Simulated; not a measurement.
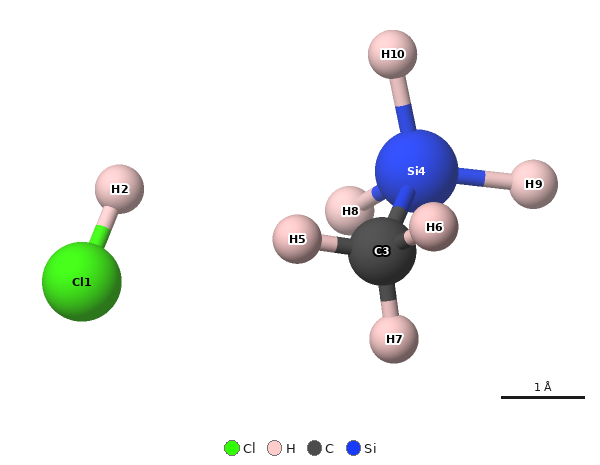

*The input geometry (ball-and-stick view, seen at a tilt; atoms are numbered from 1 in the order of the input).*

Bond lengths as drawn: Cl–H 1.28 Å, C–H 1.09 Å, C–Si 1.89 Å and H–Si 1.46 to 1.47 Å.

Geometry relaxation, with input and output: CH7ClSi

System: CH7ClSi, SMILES Cl.C[SiH3].
Method: RKS PBE-D4/def2-SVP.

Figures and captions count atoms from 1; the log counts them from 0 in places.

## Input file
```yaml
crystal:
  periodic: [false, false, false]
  atoms:
    - {symbol: Cl, position_ang: [-0.530900, -0.107500, -3.220700]}
    - {symbol: H, position_ang: [0.643100, -0.013100, -2.725300]}
    - {symbol: C, position_ang: [-0.841600, 0.529900, 0.606300]}
    - {symbol: Si, position_ang: [0.749000, -0.462600, 0.873200]}
    - {symbol: H, position_ang: [-0.837600, 1.041900, -0.351700]}
    - {symbol: H, position_ang: [-0.971300, 1.281300, 1.380200]}
    - {symbol: H, position_ang: [-1.714500, -0.116400, 0.627400]}
    - {symbol: H, position_ang: [0.854000, -1.512800, -0.144400]}
    - {symbol: H, position_ang: [0.740500, -1.066900, 2.207300]}
    - {symbol: H, position_ang: [1.909300, 0.426100, 0.747700]}
basis:
  gaussian: {orbitals: def2-SVP}
hamiltonian: {xc: pbe, dispersion: d4}
relax: {f_tol: 0.03, max_steps: 250}
```

Run on 4 threads of Arm Neoverse V1, 23 GiB of memory available, shared host.

Launched with:
```bash
dft run in.yaml --threads 4 --pin off --events-out ev --progress --plain --max-ram 9574MiB
```

## The program's output
```
Functional definition: PBE
  name "PBE"
  cite "Perdew, Burke & Ernzerhof, Phys. Rev. Lett. 77, 3865 (1996) doi:10.1103/PhysRevLett.77.3865"
  parent pbe
  parameter kappa = 0.804
  parameter beta = 0.06672455060314922
  exchange = pbe_x(kappa = kappa, mu = beta*pi^2/3)
  correlation = pbe_c(beta = beta)
955 factors; their error is unknown
mean field evaluation 1: about -21526.3011 eV, gradient 5.1e1 eV
mean field evaluation 2: about -21517.7586 eV, gradient 7.1e1 eV
mean field evaluation 4: about -21532.9448 eV, gradient 1.6e0 eV
mean field evaluation 8: about -21532.8967 eV, gradient 4.0e-2 eV
mean field -21532.89671010 eV, -791.3193585745 hartree, gradient 1.2e-5 eV, S^2 0.000000; 0 other end points of the search recorded, 0 dependent functions left out
the calculation of the forces begins
reference -21532.89674546 eV, -791.3193598742 hartree; 22, 22 occupied and 63, 63 virtual orbitals, 955 factors
relax step   1: F+E_penalty+E_count = -21533.04087722 eV  Δ(F+E_penalty+E_count) = +0.000e0 eV  max|allowed force component| = 8.517e-1 eV/Å  Δτ_max = 0.0000 Å  (24 SCF iters, accepted)
these checks for a lower state are left out or cut short: starts, cluster_reference, orbital_swaps, neighbouring_geometries, increment
955 factors; their error is unknown
mean field evaluation 16: about -21532.9093 eV, gradient 6.1e0 eV
mean field -21532.97299573 eV, -791.3221620198 hartree, gradient 1.0e-5 eV, S^2 0.000000; 0 other end points of the search recorded, 0 dependent functions left out
[... from here on the field's lines of each further geometry are left out, up to the last ...]
relax step   2: F+E_penalty+E_count = -21533.12400362 eV  Δ(F+E_penalty+E_count) = -8.313e-2 eV  max|allowed force component| = 2.885e-1 eV/Å  Δτ_max = 0.1970 Å  (26 SCF iters, accepted)
relax step   3: F+E_penalty+E_count = -21533.11557545 eV  Δ(F+E_penalty+E_count) = +8.428e-3 eV  max|allowed force component| = 9.065e-1 eV/Å  Δτ_max = 0.1916 Å  (25 SCF iters, rejected (line search))
relax step   4: F+E_penalty+E_count = -21533.13322536 eV  Δ(F+E_penalty+E_count) = -9.222e-3 eV  max|allowed force component| = 2.492e-1 eV/Å  Δτ_max = 0.0958 Å  (26 SCF iters, accepted)
relax step   5: F+E_penalty+E_count = -21533.13904818 eV  Δ(F+E_penalty+E_count) = -5.823e-3 eV  max|allowed force component| = 3.411e-1 eV/Å  Δτ_max = 0.0953 Å  (25 SCF iters, accepted)
relax step   6: F+E_penalty+E_count = -21533.14913221 eV  Δ(F+E_penalty+E_count) = -1.008e-2 eV  max|allowed force component| = 6.204e-2 eV/Å  Δτ_max = 0.1500 Å  (26 SCF iters, accepted)
relax step   7: F+E_penalty+E_count = -21533.15258848 eV  Δ(F+E_penalty+E_count) = -3.456e-3 eV  max|allowed force component| = 3.451e-2 eV/Å  Δτ_max = 0.0696 Å  (27 SCF iters, accepted)
relax step   8: F+E_penalty+E_count = -21533.12513096 eV  Δ(F+E_penalty+E_count) = +2.746e-2 eV  max|allowed force component| = 9.462e-1 eV/Å  Δτ_max = 0.1951 Å  (32 SCF iters, rejected (line search))
relax step   9: F+E_penalty+E_count = -21533.15873903 eV  Δ(F+E_penalty+E_count) = -6.151e-3 eV  max|allowed force component| = 1.281e-1 eV/Å  Δτ_max = 0.0951 Å  (26 SCF iters, accepted)
relax step  10: F+E_penalty+E_count = -21533.16371288 eV  Δ(F+E_penalty+E_count) = -4.974e-3 eV  max|allowed force component| = 2.694e-1 eV/Å  Δτ_max = 0.0975 Å  (25 SCF iters, accepted)
relax step  11: F+E_penalty+E_count = -21533.16908104 eV  Δ(F+E_penalty+E_count) = -5.368e-3 eV  max|allowed force component| = 1.430e-1 eV/Å  Δτ_max = 0.0533 Å  (26 SCF iters, accepted)
relax step  12: F+E_penalty+E_count = -21533.16894364 eV  Δ(F+E_penalty+E_count) = +1.374e-4 eV  max|allowed force component| = 5.557e-1 eV/Å  Δτ_max = 0.1903 Å  (25 SCF iters, rejected (line search))
relax step  13: F+E_penalty+E_count = -21533.17520134 eV  Δ(F+E_penalty+E_count) = -6.120e-3 eV  max|allowed force component| = 1.502e-1 eV/Å  Δτ_max = 0.0916 Å  (26 SCF iters, accepted)
relax step  14: F+E_penalty+E_count = -21533.17942445 eV  Δ(F+E_penalty+E_count) = -4.223e-3 eV  max|allowed force component| = 9.993e-2 eV/Å  Δτ_max = 0.1000 Å  (26 SCF iters, accepted)
relax step  15: F+E_penalty+E_count = -21533.18210458 eV  Δ(F+E_penalty+E_count) = -2.680e-3 eV  max|allowed force component| = 3.384e-1 eV/Å  Δτ_max = 0.1460 Å  (26 SCF iters, accepted)
relax step  16: F+E_penalty+E_count = -21533.18341312 eV  Δ(F+E_penalty+E_count) = -1.309e-3 eV  max|allowed force component| = 2.908e-1 eV/Å  Δτ_max = 0.1584 Å  (27 SCF iters, accepted)
relax step  17: F+E_penalty+E_count = -21533.18708766 eV  Δ(F+E_penalty+E_count) = -3.675e-3 eV  max|allowed force component| = 7.111e-2 eV/Å  Δτ_max = 0.0898 Å  (27 SCF iters, accepted)
relax step  18: F+E_penalty+E_count = -21533.18835799 eV  Δ(F+E_penalty+E_count) = -1.270e-3 eV  max|allowed force component| = 1.055e-1 eV/Å  Δτ_max = 0.0791 Å  (25 SCF iters, accepted)
the calculation of the forces begins
reference -21533.02917433 eV, -791.3242265452 hartree; 22, 22 occupied and 63, 63 virtual orbitals, 955 factors
relax step  19: F+E_penalty+E_count = -21533.18929232 eV  Δ(F+E_penalty+E_count) = -9.343e-4 eV  max|allowed force component| = 1.066e-2 eV/Å  Δτ_max = 0.0320 Å  (27 SCF iters, accepted)
955 factors; their error is unknown
mean field evaluation 160: about -21533.0291 eV, gradient 1.6e-5 eV
```

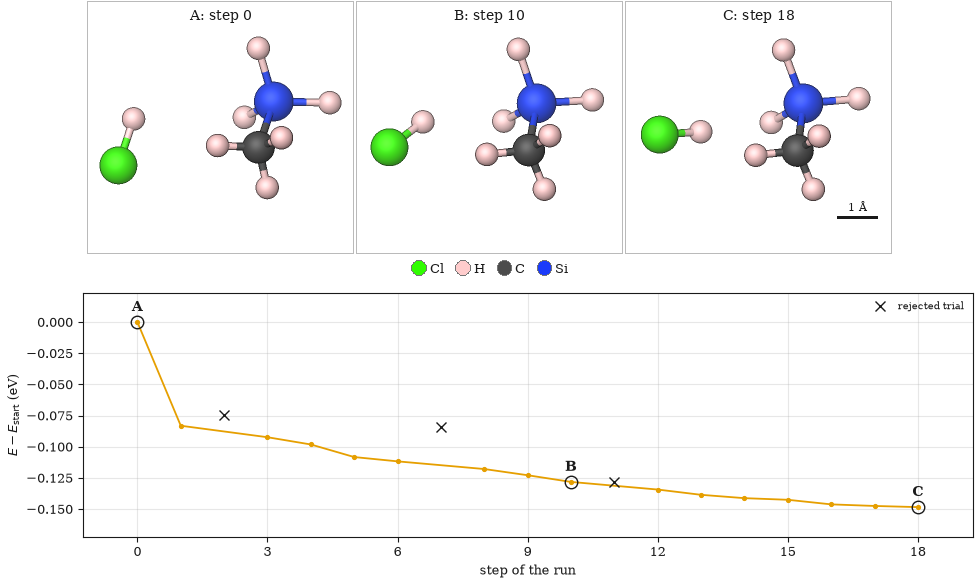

*Frames of the relaxation (ball-and-stick view, seen at a tilt) above the curves, on which the letters mark them (the first geometry is step 0 here and step 1 in the log).*

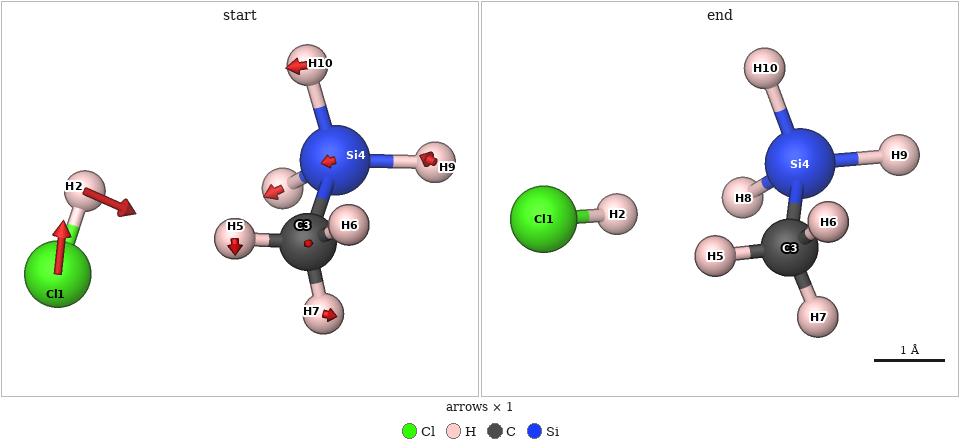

*Before (left) and after (right) the relaxation, at one scale (ball-and-stick view, seen at a tilt). The red arrows give the displacements, at true length.*

The energy falls by 0.148 eV in 18 geometry steps. Largest force component: 0.85 eV/Å at the start, 0.011 eV/Å at the end. The line search rejected the trial steps at points 2, 7, 11 (counted from 0) and went back. The atom that moves furthest after the best rigid fit is H2 (0.90 Å). Largest moves by element: H 0.90 Å, Cl 0.81 Å, Si 0.23 Å, C 0.10 Å. Among the contacts that change: Si4–H8 1.466 → 1.517 Å, Si4–H9 1.465 → 1.505 Å, Si4–H10 1.467 → 1.504 Å, Cl1–H2 1.278 → 1.304 Å. Among the angles that change: H8–Si4–H9 109.7° → 106.7°, C3–Si4–H9 109.9° → 112.1°. (Atoms are counted from 1 in the order of the input.)

```
mean field -21533.02914055 eV, -791.3242253037 hartree, gradient 1.5e-5 eV, S^2 0.000000; 1 other end points of the search recorded, 0 dependent functions left out
the calculation of the forces begins
reference -21533.02917433 eV, -791.3242265452 hartree; 22, 22 occupied and 63, 63 virtual orbitals, 955 factors
Total energy: -21533.18932610 eV, -791.3301120144 hartree
Atom 0 at     0.131289     0.280355    -3.000570 Å, force     0.000659     0.007072    -0.007109 eV/Å
Atom 1 at     0.431336    -0.631955    -2.117754 Å, force     0.002123    -0.005298     0.006308 eV/Å
Atom 2 at    -0.944855     0.533183     0.629854 Å, force    -0.003542     0.001968     0.004952 eV/Å
Atom 3 at     0.705846    -0.376183     0.666016 Å, force     0.009469    -0.003828    -0.010660 eV/Å
Atom 4 at    -1.102297     0.986243    -0.369251 Å, force    -0.002722    -0.002694    -0.001893 eV/Å
Atom 5 at    -0.968086     1.339012     1.390667 Å, force     0.001675    -0.003040    -0.000429 eV/Å
Atom 6 at    -1.782999    -0.162395     0.835525 Å, force    -0.002953     0.001885    -0.000302 eV/Å
Atom 7 at     0.744248    -1.424801    -0.429562 Å, force    -0.003065     0.005821     0.008374 eV/Å
Atom 8 at     0.924519    -1.100162     1.966942 Å, force    -0.000469    -0.000216     0.002040 eV/Å
Atom 9 at     1.861000     0.556603     0.428132 Å, force    -0.001175    -0.001669    -0.001280 eV/Å
Dipole moment:    -0.081666    -0.079286     0.241712 e Å
```

## Trajectory as extended XYZ (Å, eV, eV/Å), 10 of the 19 frames kept, from step=1 to step=19
```
10
Properties=species:S:1:pos:R:3:forces:R:3 step=1 energy=-21533.04088
Cl   -0.5309   -0.1075   -3.2207   -0.5430  -0.0293  -0.1818
H     0.6431   -0.0131   -2.7253    0.5637   0.0280   0.2379
C    -0.8416    0.5299    0.6063    0.5847  -0.3150   0.1141
Si    0.7490   -0.4626    0.8732   -0.8517   0.5560  -0.1734
H    -0.8376    1.0419   -0.3517    0.0448   0.2772  -0.7140
H    -0.9713    1.2813    1.3802   -0.0292   0.5113   0.5841
H    -1.7145   -0.1164    0.6274   -0.5814  -0.5023   0.0117
H     0.8540   -1.5128   -0.1444    0.1080  -0.5660  -0.5025
H     0.7405   -1.0669    2.2073    0.0722  -0.3592   0.6651
H     1.9093    0.4261    0.7477    0.6319   0.3993  -0.0413
10
Properties=species:S:1:pos:R:3:forces:R:3 step=3 energy=-21533.11557 accepted=F
Cl   -0.4786    0.0062   -3.2073    0.9065  -0.1060   0.4717
H     0.7143   -0.1574   -2.6347   -0.8877   0.0997  -0.4191
C    -0.8787    0.5390    0.6183    0.0236  -0.0438  -0.0105
Si    0.7239   -0.4399    0.8314   -0.0226   0.0427   0.0388
H    -0.9180    1.0114   -0.3832   -0.0093  -0.0018  -0.0101
H    -0.9629    1.3283    1.3926    0.0037  -0.0036  -0.0212
H    -1.7561   -0.1331    0.7096    0.0054   0.0147   0.0073
H     0.8509   -1.5199   -0.2134   -0.0215   0.0099  -0.0271
H     0.7775   -1.0936    2.1875    0.0166  -0.0120  -0.0191
H     1.9278    0.4590    0.6993   -0.0148   0.0003  -0.0107
10
Properties=species:S:1:pos:R:3:forces:R:3 step=5 energy=-21533.13905
Cl   -0.4338   -0.0264   -3.0836    0.3411  -0.0212   0.1502
H     0.7527   -0.1581   -2.5458   -0.3243   0.0131  -0.1396
C    -0.8900    0.5440    0.6088    0.0215  -0.0293   0.0345
Si    0.7133   -0.4368    0.7947   -0.0312   0.0194  -0.0090
H    -0.9450    1.0146   -0.3919    0.0022   0.0009  -0.0217
H    -0.9573    1.3351    1.3816   -0.0048   0.0174   0.0069
H    -1.7684   -0.1231    0.7175   -0.0089  -0.0056   0.0071
H     0.8186   -1.5028   -0.2659   -0.0068  -0.0084  -0.0207
H     0.7968   -1.1093    2.1392    0.0054  -0.0009  -0.0027
H     1.9132    0.4627    0.6454    0.0060   0.0145  -0.0050
10
Properties=species:S:1:pos:R:3:forces:R:3 step=7 energy=-21533.15259
Cl   -0.3059    0.0927   -3.0898    0.0257   0.0144   0.0049
H     0.7431   -0.2824   -2.4234   -0.0115  -0.0270   0.0046
C    -0.9116    0.5363    0.6211    0.0017  -0.0132   0.0133
Si    0.7039   -0.4285    0.7605   -0.0161   0.0345   0.0168
H    -1.0052    0.9722   -0.3933   -0.0138   0.0056   0.0025
H    -0.9519    1.3535    1.3688    0.0062   0.0050  -0.0056
H    -1.7813   -0.1299    0.7894   -0.0035  -0.0041  -0.0021
H     0.7773   -1.4989   -0.3003    0.0009  -0.0063  -0.0183
H     0.8414   -1.0951    2.1029    0.0088  -0.0110  -0.0042
H     1.8904    0.4800    0.5641    0.0015   0.0021  -0.0121
10
Properties=species:S:1:pos:R:3:forces:R:3 step=9 energy=-21533.15874
Cl   -0.2430    0.1283   -3.0791    0.1281  -0.0339   0.0731
H     0.7352   -0.3609   -2.3703   -0.1194   0.0209  -0.0631
C    -0.9228    0.5382    0.6286   -0.0131  -0.0027   0.0020
Si    0.7001   -0.4173    0.7412   -0.0009   0.0059   0.0075
H    -1.0339    0.9749   -0.3845   -0.0039  -0.0046   0.0224
H    -0.9538    1.3558    1.3770   -0.0008  -0.0087  -0.0123
H    -1.7873   -0.1325    0.8099    0.0172   0.0107   0.0005
H     0.7647   -1.4797   -0.3311   -0.0001   0.0068  -0.0077
H     0.8584   -1.1020    2.0735    0.0053   0.0058  -0.0189
H     1.8823    0.4949    0.5347   -0.0124  -0.0003  -0.0035
10
Properties=species:S:1:pos:R:3:forces:R:3 step=11 energy=-21533.16908
Cl   -0.1527    0.1690   -3.0774    0.1430  -0.0718   0.1077
H     0.6738   -0.4743   -2.2963   -0.1424   0.0602  -0.0875
C    -0.9308    0.5400    0.6359   -0.0077  -0.0073  -0.0024
Si    0.7011   -0.4013    0.7213   -0.0075   0.0316  -0.0061
H    -1.0605    0.9725   -0.3765   -0.0007   0.0065   0.0094
H    -0.9535    1.3602    1.3811   -0.0070  -0.0007  -0.0026
H    -1.7883   -0.1346    0.8335    0.0142   0.0026   0.0047
H     0.7658   -1.4307   -0.3839    0.0073  -0.0181  -0.0098
H     0.8697   -1.1236    2.0312    0.0073  -0.0064  -0.0137
H     1.8753    0.5226    0.5311   -0.0065   0.0033   0.0001
10
Properties=species:S:1:pos:R:3:forces:R:3 step=13 energy=-21533.17520
Cl   -0.0983    0.1941   -3.0792    0.1496  -0.1092   0.1502
H     0.6143   -0.5265   -2.2502   -0.1492   0.0966  -0.1213
C    -0.9335    0.5418    0.6358   -0.0062  -0.0244  -0.0219
Si    0.7028   -0.3927    0.7081    0.0190   0.0189   0.0363
H    -1.0696    0.9778   -0.3742   -0.0060   0.0080   0.0035
H    -0.9572    1.3596    1.3835    0.0057  -0.0043   0.0006
H    -1.7860   -0.1379    0.8359    0.0032   0.0006   0.0016
H     0.7764   -1.4230   -0.3978   -0.0081   0.0129  -0.0311
H     0.8784   -1.1314    2.0078   -0.0025   0.0025  -0.0010
H     1.8728    0.5380    0.5302   -0.0055  -0.0017  -0.0169
10
Properties=species:S:1:pos:R:3:forces:R:3 step=15 energy=-21533.18210
Cl    0.0284    0.1936   -3.0859    0.1546  -0.2574   0.3384
H     0.4694   -0.6171   -2.1414   -0.1536   0.2555  -0.3025
C    -0.9351    0.5445    0.6368   -0.0055  -0.0170  -0.0248
Si    0.7112   -0.3738    0.6822    0.0122   0.0614   0.0522
H    -1.0766    1.0169   -0.3560   -0.0004   0.0008  -0.0010
H    -0.9668    1.3349    1.4137    0.0056  -0.0116  -0.0089
H    -1.7804   -0.1506    0.8135    0.0007   0.0032   0.0013
H     0.7892   -1.3752   -0.4521   -0.0074  -0.0059  -0.0199
H     0.8893   -1.1451    1.9624    0.0008  -0.0114  -0.0126
H     1.8715    0.5717    0.5266   -0.0071  -0.0175  -0.0223
10
Properties=species:S:1:pos:R:3:forces:R:3 step=17 energy=-21533.18709
Cl    0.1460    0.2680   -3.0409   -0.0267   0.0711  -0.0521
H     0.3478   -0.6503   -2.1422    0.0346  -0.0660   0.0709
C    -0.9378    0.5342    0.6309   -0.0127  -0.0200  -0.0013
Si    0.7155   -0.3706    0.6805    0.0304   0.0092  -0.0200
H    -1.0898    0.9874   -0.3691    0.0064   0.0136   0.0000
H    -0.9697    1.3376    1.3939   -0.0040   0.0028  -0.0075
H    -1.7762   -0.1640    0.8268   -0.0008   0.0019   0.0063
H     0.7813   -1.3968   -0.4328   -0.0141  -0.0098  -0.0011
H     0.9131   -1.1189    1.9711   -0.0040   0.0073   0.0040
H     1.8697    0.5734    0.4817   -0.0092  -0.0100   0.0009
10
Properties=species:S:1:pos:R:3:forces:R:3 step=19 energy=-21533.18929
Cl    0.1313    0.2804   -3.0006    0.0007   0.0071  -0.0071
H     0.4313   -0.6320   -2.1178    0.0021  -0.0053   0.0063
C    -0.9449    0.5332    0.6299   -0.0035   0.0020   0.0050
Si    0.7058   -0.3762    0.6660    0.0095  -0.0038  -0.0107
H    -1.1023    0.9862   -0.3693   -0.0027  -0.0027  -0.0019
H    -0.9681    1.3390    1.3907    0.0017  -0.0030  -0.0004
H    -1.7830   -0.1624    0.8355   -0.0030   0.0019  -0.0003
H     0.7442   -1.4248   -0.4296   -0.0031   0.0058   0.0084
H     0.9245   -1.1002    1.9669   -0.0005  -0.0002   0.0020
H     1.8610    0.5566    0.4281   -0.0012  -0.0017  -0.0013
```

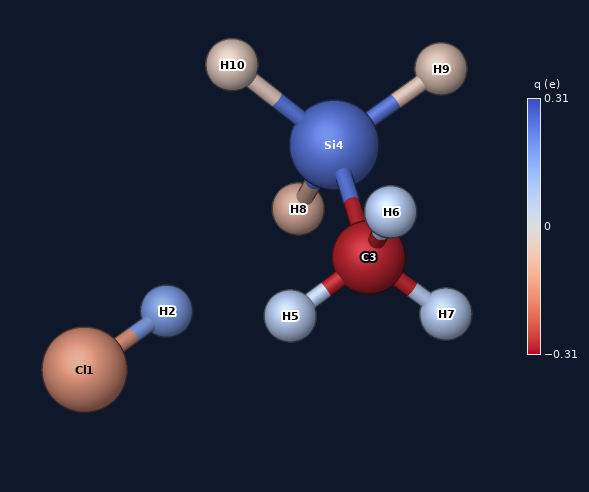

*Mulliken charges, as the colour of each atom (ball-and-stick view, seen at a tilt; atoms are numbered from 1 in the order of the input; Mulliken charges depend strongly on the basis).*

By element: Cl −0.14, H −0.09 to +0.15, C −0.29 and Si +0.24 e.

## Key numbers

```tsv
quantity	value
outcome	converged
total energy	−21533.1893 eV
mean-field energy	−21533.0292 eV
dispersion energy	−0.1602 eV
SCF solution under orbital rotations	stable
largest force (length of the vector) at the end	0.015 eV/Å
dipole moment	1.28 D
wall time	15 s (CPU time 51 s)
peak memory	0.13 GiB
```
